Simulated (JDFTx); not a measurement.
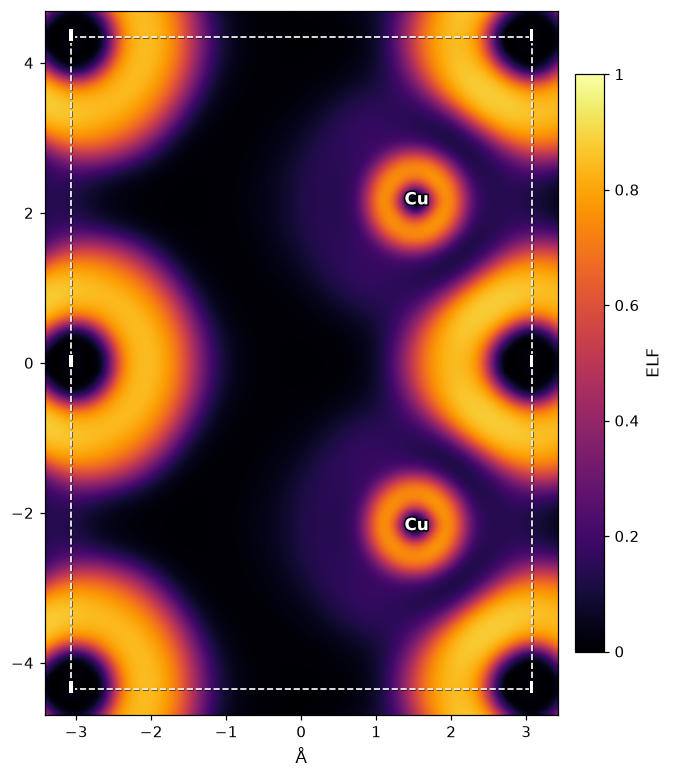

*CuI. Electron localisation function on the (101) plane of the conventional cell.*

Space group F-43m.

Computed with JDFTx, Kohn-Sham DFT of a periodic cell, PBE, PseudoDojo-SR-PBE-0.5-standard.

In a pseudopotential calculation such maps are meaningful between the atoms, not at the nuclei.

### Read the bonding off the picture.

- The plane passes through I and Cu nuclei.
- Cu–I (2.66 Å): the ELF is about 0.55 at the midpoint.
- The features right at Cu lie inside the core regions, where the map follows smoothed inner orbitals and isn't to be read closely.

Cost: the PBE equation of state behind this (2 atoms in its input) took 3.3 min on one thread of Arm Neoverse V1. The command was `jdftx -c 1 -i CuI.in -o CuI.out`. The host was shared with other jobs.
